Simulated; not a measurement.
# SiNi$_{2}$: what the fields show

Input file:

```
crystal:
  lattice:
    - [4.99, 0.0, 0.0]
    - [0.0, 3.72, 0.0]
    - [0.0, 0.0, 7.03]
  atoms:
    - { symbol: Si, position: [0.286, 0.75, 0.614] }
    - { symbol: Si, position: [0.714, 0.25, 0.386] }
    - { symbol: Si, position: [0.214, 0.25, 0.114] }
    - { symbol: Si, position: [0.786, 0.75, 0.886] }
    - { symbol: Ni, position: [0.958, 0.75, 0.203] }
    - { symbol: Ni, position: [0.042, 0.25, 0.797] }
    - { symbol: Ni, position: [0.542, 0.25, 0.703] }
    - { symbol: Ni, position: [0.458, 0.75, 0.297] }
    - { symbol: Ni, position: [0.825, 0.75, 0.563] }
    - { symbol: Ni, position: [0.175, 0.25, 0.437] }
    - { symbol: Ni, position: [0.675, 0.25, 0.063] }
    - { symbol: Ni, position: [0.325, 0.75, 0.937] }
scf:
  occupations: { method: gaussian, width: 0.1 }
output:
  forces: true
  stress: true
  eigenvalues: true
  write_density: true
  write_potential: true
  elf: true
  volumetric_format: npy
kpoints:
  mp_grid: { grid: [10, 12, 6] }
hamiltonian:
  xc: pbe
  pseudopotentials: { kind: paw, paw: { folder: soft_1 } }
relax:
  f_tol: 0.003
  max_steps: 60
  cell: { stress_tol: 0.02 }
```

Launched as:

```sh
dft run input.yaml --threads 8 --pin off --max-ram 16384MiB --backend cpu --events-out ev --progress --plain --runs-dir out
```

Below, planes, directions and counts refer to the conventional cell (a = 5.02 Å, b = 3.73 Å, c = 7.08 Å, α = 90.00°, β = 90.00°, γ = 90.00°).

The fields are those of the relaxed geometry.

Space group Pnma; computed without spin polarisation; PAW files of the earlier set (soft_1).

These are results of an electronic-structure code, DFT PBE, scalar-relativistic, plane waves, PAW, not measurements.

In a PAW calculation such maps are meaningful between the atoms, not at the nuclei.

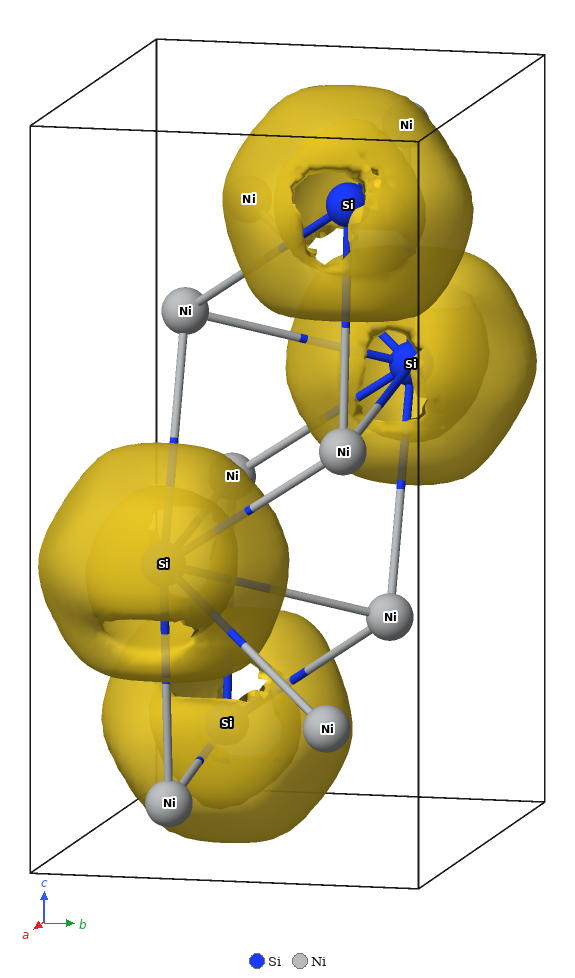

Figure 1. Isosurface of the ELF at 0.55 (yellow), seen slightly off an axis. Core shells and regions of very low density are left out. Sticks mark near contacts.

Question: Identify the bonds, lone pairs and shells in this picture.

Answer: The surface consists of four regions wrapped around Si (the valence shell of each), counted in one cell of 12 atoms. Any copies at cell faces, edges or corners count once.


Si–Ni (2.31 Å): the ELF peaks at about 0.70 in the valence shell of Si, 0.9 Å from its nucleus, and is about 0.45 at the midpoint. Si–Ni (2.42 Å): the ELF peaks at about 0.65 in the valence shell of Si, 0.9 Å from its nucleus, and is about 0.45 at the midpoint.

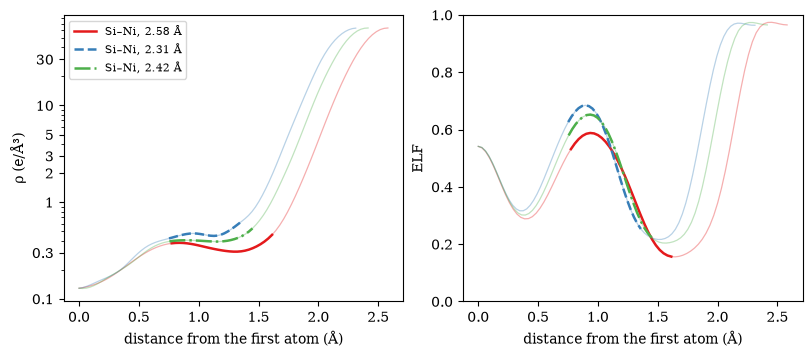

Figure 2. Valence charge density (pseudo) and electron localisation function along straight lines between neighbouring atoms. Thin, pale parts lie inside the atomic spheres.

Question: Compare the contacts.

Answer: Si–Ni (2.58 Å): ρ at the midpoint is about 0.31 e/Å³; the ELF peaks at about 0.60 in the valence shell of Si, 0.9 Å from its nucleus, and is about 0.35 at the midpoint.
Si–Ni (2.31 Å): the density is about 0.45 e/Å³ at the midpoint; the ELF peaks at about 0.70 in the valence shell of Si, 0.9 Å from its nucleus, and is about 0.45 at the midpoint.
Si–Ni (2.42 Å): ρ at the midpoint is about 0.39 e/Å³; the ELF peaks at about 0.65 in the valence shell of Si, 0.9 Å from its nucleus, and is about 0.45 at the midpoint.

Question: Does the calculation give a band gap?

Answer: It is gapless in this calculation (a metal or semimetal).

The PBE cell relaxation behind this (12 atoms in its input) took 2.1 min of wall time on 8 threads of Intel Xeon Platinum 8259CL (Skylake/Cascade Lake), with a peak memory of 1.9 GiB. The host was shared with other jobs. The program was a development build.
